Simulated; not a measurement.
C2H8AlNO: molecular dynamics (part 1 of 4)

- system: C2H8AlNO, SMILES C[CH2][Al]([NH2])[OH]
- method: RKS BLYP-d3bj/6-31G*

The geometry comes from this level: PBE0-D4/def2-TZVP. Figures and captions count atoms from 1; the log counts them from 0 in places.

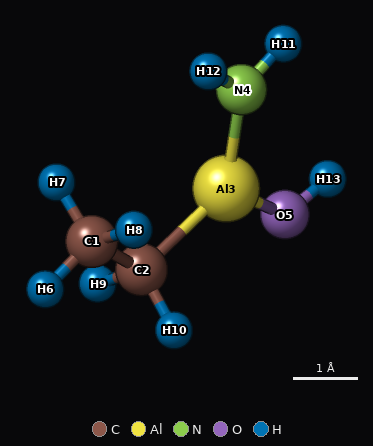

*The starting structure (ball-and-stick view, seen at a tilt; atoms are numbered from 1 in the order of the input). Sticks mark near contacts.*

Bond lengths as drawn: Al–C 1.95 Å, Al–N 1.77 Å, Al–O 1.70 Å, C–C 1.53 Å, C–H 1.09 to 1.10 Å, H–N 1.01 Å and H–O 0.95 Å.

Summary

```tsv
quantity	value
outcome	finished
mean temperature over the second half	326 K
trajectory	50 steps, 50 fs
ensemble	nvt_langevin
temperature in the input	500 K
time step	1 fs
potential energy (last step)	−12337.8172 eV
mean-field energy (last step)	−12337.3280 eV
dispersion energy (last step)	−0.4892 eV
SCF solution under orbital rotations (last step)	stable
largest force (length of the vector) (last step)	3.464 eV/Å
dipole moment (last step)	2.14 D
hardware	4 threads of Arm Neoverse V2, 23 GiB of memory available, shared host
wall time	45 s (CPU time 2.8 min)
peak memory	0.14 GiB
```

Notes

So short a trajectory is not equilibrated. The logged temperature at the start can lie below the typed one, since it is counted over all degrees of freedom. The temperature stays far from the 500 K of the thermostat over the second half: the run isn't equilibrated.

The input
```yaml
crystal:
  periodic: [false, false, false]
  atoms:
    - {symbol: C, position_ang: [-1.239462, 0.437734, 1.337055]}
    - {symbol: C, position_ang: [0.101410, 0.927352, 0.788732]}
    - {symbol: Al, position_ang: [0.817071, -0.103324, -0.704228]}
    - {symbol: N, position_ang: [-0.060730, -1.504957, -1.339308]}
    - {symbol: O, position_ang: [2.302678, 0.369838, -1.383865]}
    - {symbol: H, position_ang: [-1.592944, 1.051042, 2.171583]}
    - {symbol: H, position_ang: [-1.176455, -0.591813, 1.701120]}
    - {symbol: H, position_ang: [-2.021123, 0.457432, 0.572157]}
    - {symbol: H, position_ang: [0.854815, 0.938678, 1.585805]}
    - {symbol: H, position_ang: [0.021142, 1.974091, 0.471058]}
    - {symbol: H, position_ang: [0.224898, -2.097021, -2.101417]}
    - {symbol: H, position_ang: [-0.942273, -1.822758, -0.970154]}
    - {symbol: H, position_ang: [2.731573, -0.070995, -2.113837]}
basis:
  gaussian: {orbitals: "6-31G*"}
hamiltonian: {xc: {name: BLYP}, dispersion: d3bj}
md: {timestep: 1 fs, n_steps: 50, ensemble: nvt_langevin, temperature: 500, initial_velocities: maxwell_boltzmann, friction: 0.01, seed: 382}
```

Launched with:
```bash
dft run in.yaml --threads 4 --pin off --events-out ev --progress --plain --max-ram 10444MiB
```

The program's output
```
Functional definition: BLYP
  name "BLYP"
  cite "Becke, Phys. Rev. A 38, 3098 (1988) doi:10.1103/PhysRevA.38.3098"
  cite "Lee, Yang & Parr, Phys. Rev. B 37, 785 (1988) doi:10.1103/PhysRevB.37.785"
  parameter beta = 0.0042
  parameter a = 0.04918
  parameter b = 0.132
  parameter c = 0.2533
  parameter d = 0.349
  exchange = b88_x(beta = beta)
  correlation = lyp_c(a = a, b = b, c = c, d = d)
1213 factors; their error is unknown
mean field evaluation 1: about -12313.7916 eV, gradient 1.1e2 eV
mean field evaluation 2: about -12253.6454 eV, gradient 1.8e2 eV
mean field evaluation 4: about -12337.1485 eV, gradient 1.8e1 eV
mean field evaluation 8: about -12337.8857 eV, gradient 2.5e-1 eV
mean field evaluation 16: about -12337.8277 eV, gradient 2.8e-3 eV
mean field -12337.82769523 eV, -453.4068049197 hartree, gradient 3.2e-5 eV, S^2 0.000000; 0 other end points of the search recorded, 0 dependent functions left out
the calculation of the forces begins
reference -12337.82804727 eV, -453.4068178569 hartree; 24, 24 occupied and 71, 71 virtual orbitals, 1213 factors
md step     0: t =     0.00 fs  T =   461.5 K  F+E_penalty+E_count = -12338.32812594 eV  E_kin = 0.775560 eV  (30 SCF iters)
these checks for a lower state are left out or cut short: starts, cluster_reference, orbital_swaps, neighbouring_geometries, increment
1213 factors; their error is unknown
mean field -12337.78645504 eV, -453.4052893707 hartree, gradient 2.7e-5 eV, S^2 0.000000; 0 other end points of the search recorded, 0 dependent functions left out
the calculation of the forces begins
reference -12337.78680574 eV, -453.4053022588 hartree; 24, 24 occupied and 71, 71 virtual orbitals, 1213 factors
md step     1: t =     1.00 fs  T =   427.9 K  F+E_penalty+E_count = -12338.28651171 eV  E_kin = 0.719064 eV  (30 SCF iters, 3 dispersion substeps)
[... from here on the SCF iterations and repeated set-up lines of each step are left out, up to the last step ...]
md step     2: t =     2.00 fs  T =   383.2 K  F+E_penalty+E_count = -12338.14463338 eV  E_kin = 0.643859 eV  (31 SCF iters, 3 dispersion substeps)
md step     3: t =     3.00 fs  T =   327.1 K  F+E_penalty+E_count = -12338.04551308 eV  E_kin = 0.549661 eV  (32 SCF iters, 3 dispersion substeps)
md step     4: t =     4.00 fs  T =   305.9 K  F+E_penalty+E_count = -12338.02664904 eV  E_kin = 0.514079 eV  (31 SCF iters, 3 dispersion substeps)
md step     5: t =     5.00 fs  T =   286.4 K  F+E_penalty+E_count = -12338.02985523 eV  E_kin = 0.481261 eV  (31 SCF iters, 3 dispersion substeps)
md step     6: t =     6.00 fs  T =   285.4 K  F+E_penalty+E_count = -12337.99841147 eV  E_kin = 0.479654 eV  (31 SCF iters, 3 dispersion substeps)
md step     7: t =     7.00 fs  T =   254.0 K  F+E_penalty+E_count = -12337.92842706 eV  E_kin = 0.426761 eV  (31 SCF iters, 3 dispersion substeps)
md step     8: t =     8.00 fs  T =   284.6 K  F+E_penalty+E_count = -12337.92606982 eV  E_kin = 0.478202 eV  (31 SCF iters, 3 dispersion substeps)
md step     9: t =     9.00 fs  T =   343.1 K  F+E_penalty+E_count = -12338.03243305 eV  E_kin = 0.576598 eV  (31 SCF iters, 3 dispersion substeps)
md step    10: t =    10.00 fs  T =   372.8 K  F+E_penalty+E_count = -12338.11725581 eV  E_kin = 0.626480 eV  (32 SCF iters, 3 dispersion substeps)
md step    11: t =    11.00 fs  T =   376.8 K  F+E_penalty+E_count = -12338.10193596 eV  E_kin = 0.633131 eV  (32 SCF iters, 3 dispersion substeps)
md step    12: t =    12.00 fs  T =   351.7 K  F+E_penalty+E_count = -12338.02676796 eV  E_kin = 0.591029 eV  (32 SCF iters, 3 dispersion substeps)
md step    13: t =    13.00 fs  T =   337.3 K  F+E_penalty+E_count = -12337.96700692 eV  E_kin = 0.566848 eV  (30 SCF iters, 3 dispersion substeps)
md step    14: t =    14.00 fs  T =   288.6 K  F+E_penalty+E_count = -12337.92751747 eV  E_kin = 0.484948 eV  (31 SCF iters, 3 dispersion substeps)
md step    15: t =    15.00 fs  T =   252.2 K  F+E_penalty+E_count = -12337.86946446 eV  E_kin = 0.423737 eV  (31 SCF iters, 3 dispersion substeps)
md step    16: t =    16.00 fs  T =   224.8 K  F+E_penalty+E_count = -12337.81169630 eV  E_kin = 0.377786 eV  (31 SCF iters, 3 dispersion substeps)
md step    17: t =    17.00 fs  T =   205.4 K  F+E_penalty+E_count = -12337.80632443 eV  E_kin = 0.345093 eV  (31 SCF iters, 3 dispersion substeps)
md step    18: t =    18.00 fs  T =   231.2 K  F+E_penalty+E_count = -12337.83645896 eV  E_kin = 0.388507 eV  (32 SCF iters, 3 dispersion substeps)
md step    19: t =    19.00 fs  T =   252.6 K  F+E_penalty+E_count = -12337.86875016 eV  E_kin = 0.424509 eV  (31 SCF iters, 3 dispersion substeps)
md step    20: t =    20.00 fs  T =   302.7 K  F+E_penalty+E_count = -12337.93705477 eV  E_kin = 0.508578 eV  (33 SCF iters, 3 dispersion substeps)
md step    21: t =    21.00 fs  T =   380.7 K  F+E_penalty+E_count = -12338.05415335 eV  E_kin = 0.639687 eV  (31 SCF iters, 3 dispersion substeps)
md step    22: t =    22.00 fs  T =   450.1 K  F+E_penalty+E_count = -12338.14445944 eV  E_kin = 0.756311 eV  (31 SCF iters, 3 dispersion substeps)
md step    23: t =    23.00 fs  T =   480.6 K  F+E_penalty+E_count = -12338.11804973 eV  E_kin = 0.807639 eV  (31 SCF iters, 3 dispersion substeps)
md step    24: t =    24.00 fs  T =   420.1 K  F+E_penalty+E_count = -12338.01341285 eV  E_kin = 0.705900 eV  (31 SCF iters, 3 dispersion substeps)
md step    25: t =    25.00 fs  T =   373.3 K  F+E_penalty+E_count = -12337.98545996 eV  E_kin = 0.627305 eV  (32 SCF iters, 3 dispersion substeps)
md step    26: t =    26.00 fs  T =   382.8 K  F+E_penalty+E_count = -12337.99539497 eV  E_kin = 0.643330 eV  (31 SCF iters, 3 dispersion substeps)
md step    27: t =    27.00 fs  T =   341.6 K  F+E_penalty+E_count = -12337.91216531 eV  E_kin = 0.574061 eV  (32 SCF iters, 3 dispersion substeps)
md step    28: t =    28.00 fs  T =   280.2 K  F+E_penalty+E_count = -12337.80404008 eV  E_kin = 0.470776 eV  (32 SCF iters, 3 dispersion substeps)
md step    29: t =    29.00 fs  T =   256.3 K  F+E_penalty+E_count = -12337.76687091 eV  E_kin = 0.430633 eV  (32 SCF iters, 3 dispersion substeps)
md step    30: t =    30.00 fs  T =   286.8 K  F+E_penalty+E_count = -12337.81520307 eV  E_kin = 0.481927 eV  (32 SCF iters, 3 dispersion substeps)
md step    31: t =    31.00 fs  T =   304.2 K  F+E_penalty+E_count = -12337.87729848 eV  E_kin = 0.511233 eV  (31 SCF iters, 3 dispersion substeps)
md step    32: t =    32.00 fs  T =   315.6 K  F+E_penalty+E_count = -12337.89398732 eV  E_kin = 0.530247 eV  (30 SCF iters, 3 dispersion substeps)
md step    33: t =    33.00 fs  T =   361.6 K  F+E_penalty+E_count = -12337.92348255 eV  E_kin = 0.607555 eV  (32 SCF iters, 3 dispersion substeps)
md step    34: t =    34.00 fs  T =   402.1 K  F+E_penalty+E_count = -12337.97369674 eV  E_kin = 0.675723 eV  (31 SCF iters, 3 dispersion substeps)
md step    35: t =    35.00 fs  T =   377.4 K  F+E_penalty+E_count = -12337.94769503 eV  E_kin = 0.634219 eV  (32 SCF iters, 3 dispersion substeps)
md step    36: t =    36.00 fs  T =   295.6 K  F+E_penalty+E_count = -12337.84042250 eV  E_kin = 0.496742 eV  (32 SCF iters, 3 dispersion substeps)
md step    37: t =    37.00 fs  T =   256.8 K  F+E_penalty+E_count = -12337.77381540 eV  E_kin = 0.431472 eV  (32 SCF iters, 3 dispersion substeps)
md step    38: t =    38.00 fs  T =   263.2 K  F+E_penalty+E_count = -12337.81501514 eV  E_kin = 0.442197 eV  (32 SCF iters, 3 dispersion substeps)
md step    39: t =    39.00 fs  T =   284.6 K  F+E_penalty+E_count = -12337.86518247 eV  E_kin = 0.478271 eV  (30 SCF iters, 3 dispersion substeps)
md step    40: t =    40.00 fs  T =   255.6 K  F+E_penalty+E_count = -12337.80531409 eV  E_kin = 0.429463 eV  (32 SCF iters, 3 dispersion substeps)
md step    41: t =    41.00 fs  T =   219.8 K  F+E_penalty+E_count = -12337.71305097 eV  E_kin = 0.369298 eV  (32 SCF iters, 3 dispersion substeps)
md step    42: t =    42.00 fs  T =   242.1 K  F+E_penalty+E_count = -12337.76888819 eV  E_kin = 0.406855 eV  (32 SCF iters, 3 dispersion substeps)
md step    43: t =    43.00 fs  T =   366.7 K  F+E_penalty+E_count = -12337.95217117 eV  E_kin = 0.616212 eV  (32 SCF iters, 3 dispersion substeps)
md step    44: t =    44.00 fs  T =   432.5 K  F+E_penalty+E_count = -12338.05547277 eV  E_kin = 0.726718 eV  (32 SCF iters, 3 dispersion substeps)
md step    45: t =    45.00 fs  T =   394.9 K  F+E_penalty+E_count = -12337.99831103 eV  E_kin = 0.663666 eV  (32 SCF iters, 3 dispersion substeps)
md step    46: t =    46.00 fs  T =   355.0 K  F+E_penalty+E_count = -12337.88707752 eV  E_kin = 0.596579 eV  (32 SCF iters, 3 dispersion substeps)
md step    47: t =    47.00 fs  T =   338.4 K  F+E_penalty+E_count = -12337.85902585 eV  E_kin = 0.568646 eV  (32 SCF iters, 3 dispersion substeps)
md step    48: t =    48.00 fs  T =   382.1 K  F+E_penalty+E_count = -12337.92452732 eV  E_kin = 0.642040 eV  (32 SCF iters, 3 dispersion substeps)
md step    49: t =    49.00 fs  T =   391.8 K  F+E_penalty+E_count = -12337.92966194 eV  E_kin = 0.658422 eV  (32 SCF iters, 3 dispersion substeps)
these checks for a lower state are left out or cut short: starts, cluster_reference, orbital_swaps, neighbouring_geometries, increment
1213 factors; their error is unknown
mean field -12337.32765877 eV, -453.3884289189 hartree, gradient 9.9e-6 eV, S^2 0.000000; 0 other end points of the search recorded, 0 dependent functions left out
the calculation of the forces begins
reference -12337.32801789 eV, -453.3884421161 hartree; 24, 24 occupied and 71, 71 virtual orbitals, 1213 factors
1213 factors; their error is unknown
mean field evaluation 416: about -12337.3277 eV, gradient 2.8e-5 eV
mean field -12337.32765877 eV, -453.3884289189 hartree, gradient 2.8e-5 eV, S^2 0.000000; 1 other end points of the search recorded, 0 dependent functions left out
the calculation of the forces begins
reference -12337.32801789 eV, -453.3884421161 hartree; 24, 24 occupied and 71, 71 virtual orbitals, 1213 factors
md step    50: t =    50.00 fs  T =   314.8 K  F+E_penalty+E_count = -12337.81685208 eV  E_kin = 0.528904 eV  (31 SCF iters, 3 dispersion substeps)
```

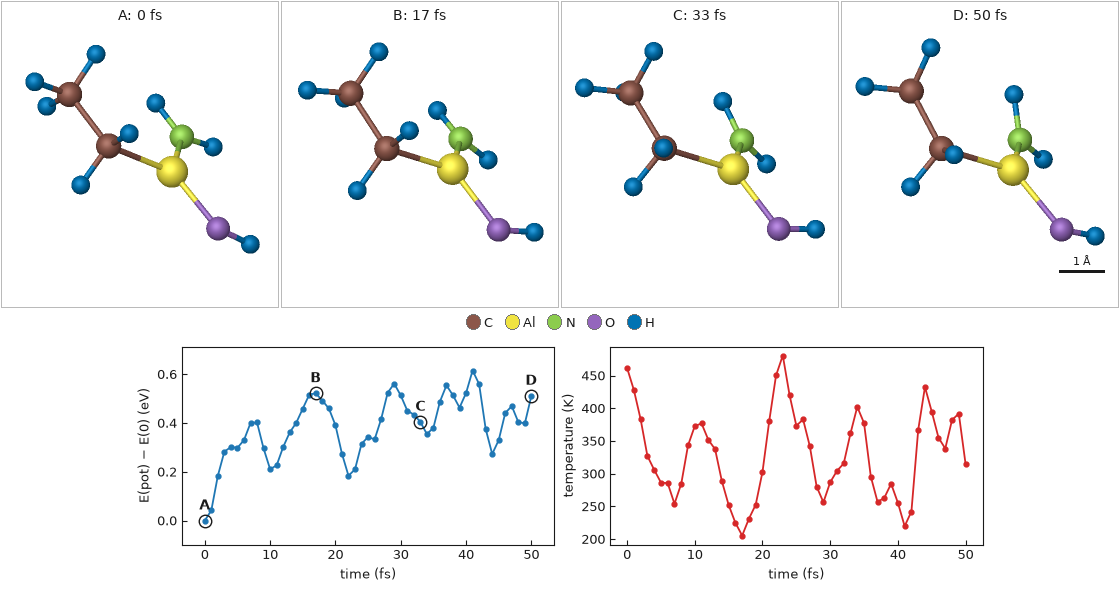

*Frames of the molecular dynamics (ball-and-stick, seen at a tilt) above the curves, on which the letters mark them.*

The trajectory kept here has 51 frames over 50 fs. The temperature starts at 462 K, ranges from 205 to 481 K and averages 326 K over the second half. The potential energy ends 0.511 eV above its first value. After an unweighted best fit of the last frame on the first, the root-mean-square displacement is 0.33 Å, and H11 has moved furthest (0.61 Å).

```
Total energy: -12337.81721119 eV, -453.4064196384 hartree
Atom 0 at    -1.259410     0.446370     1.274864 Å, force     0.152648    -0.737405     0.193796 eV/Å
Atom 1 at     0.084225     1.042871     0.830445 Å, force     1.126404     0.698140    -0.993463 eV/Å
Atom 2 at     0.841479    -0.017180    -0.749616 Å, force     0.893537     0.504723     0.351545 eV/Å
Atom 3 at     0.277501    -1.694317    -1.110765 Å, force    -0.073731    -0.570827    -0.428452 eV/Å
Atom 4 at     2.291812     0.545458    -1.592408 Å, force    -1.464524     1.411328     2.804402 eV/Å
Atom 5 at    -1.524530     0.673833     2.299788 Å, force     0.044869     0.288836     0.821628 eV/Å
Atom 6 at    -1.151016    -0.669029     1.245522 Å, force    -0.325144     0.444158    -0.028365 eV/Å
Atom 7 at    -2.162536     0.723495     0.718801 Å, force     0.118482     0.103762    -0.621450 eV/Å
Atom 8 at     0.824525     1.098539     1.644766 Å, force     0.173664    -1.188779     0.364186 eV/Å
Atom 9 at     0.212045     2.138093     0.645968 Å, force    -1.236889    -0.128246    -0.571744 eV/Å
Atom 10 at     0.815203    -2.444414    -1.615542 Å, force    -0.744638     0.912893     0.467195 eV/Å
Atom 11 at    -0.738517    -1.877162    -1.137992 Å, force     0.474560    -0.257021     0.034310 eV/Å
Atom 12 at     2.567443     0.084261    -2.344121 Å, force     0.860763    -1.481562    -2.393586 eV/Å
Dipole moment:    -0.244324    -0.313416    -0.201929 e Å
```

Trajectory as extended XYZ (Å, eV, eV/Å), 51 frames, from step=0 to step=50
```
13
Properties=species:S:1:pos:R:3:forces:R:3 step=0 time_fs=0.0 energy=-12338.32813 temperature=461.5
C    -1.2395    0.4377    1.3371   -0.1343  -0.0604   0.0435
C     0.1014    0.9274    0.7887    0.2108   0.0599  -0.1028
Al    0.8171   -0.1033   -0.7042   -0.2733   0.0621   0.2667
N    -0.0607   -1.5050   -1.3393    0.0274   0.0364   0.0124
O     2.3027    0.3698   -1.3839    0.3279   0.7161   0.4146
H    -1.5929    1.0510    2.1716   -0.1332   0.2024   0.2877
H    -1.1765   -0.5918    1.7011    0.0132  -0.3324   0.1241
H    -2.0211    0.4574    0.5722   -0.2609   0.0071  -0.2412
H     0.8548    0.9387    1.5858    0.2191  -0.0005   0.2467
H     0.0211    1.9741    0.4711   -0.0359   0.3155  -0.0915
H     0.2249   -2.0970   -2.1014    0.1669  -0.3725  -0.4701
H    -0.9423   -1.8228   -0.9702   -0.5321  -0.1849   0.2290
H     2.7316   -0.0710   -2.1138    0.4044  -0.4488  -0.7190
13
Properties=species:S:1:pos:R:3:forces:R:3 step=1 time_fs=1.0 energy=-12338.28651 temperature=427.9
C    -1.2404    0.4293    1.3322   -0.6273   1.0527   0.1407
C     0.1022    0.9203    0.7860   -0.1405   0.1327  -0.1073
Al    0.8145   -0.0968   -0.7046   -0.2025  -0.0403   0.2429
N    -0.0528   -1.5049   -1.3330   -0.5913  -0.7615  -0.2369
O     2.3023    0.3692   -1.3821    1.1174   0.0355  -0.8475
H    -1.6247    1.0362    2.1816    0.2311  -0.0071  -0.0601
H    -1.2057   -0.5834    1.6836    0.1098  -1.0418   0.2705
H    -2.0312    0.4909    0.5761   -0.1740  -0.1076  -0.2908
H     0.8299    0.9695    1.5831    0.6620  -0.2147   0.6538
H     0.0439    1.9677    0.4841   -0.2530   0.4768  -0.2757
H     0.2707   -2.1087   -2.0986   -0.2176   0.0937   0.2264
H    -0.9510   -1.8421   -0.9506    0.4404   0.0981  -0.2572
H     2.7382   -0.0810   -2.1460   -0.3547   0.2833   0.5411
```
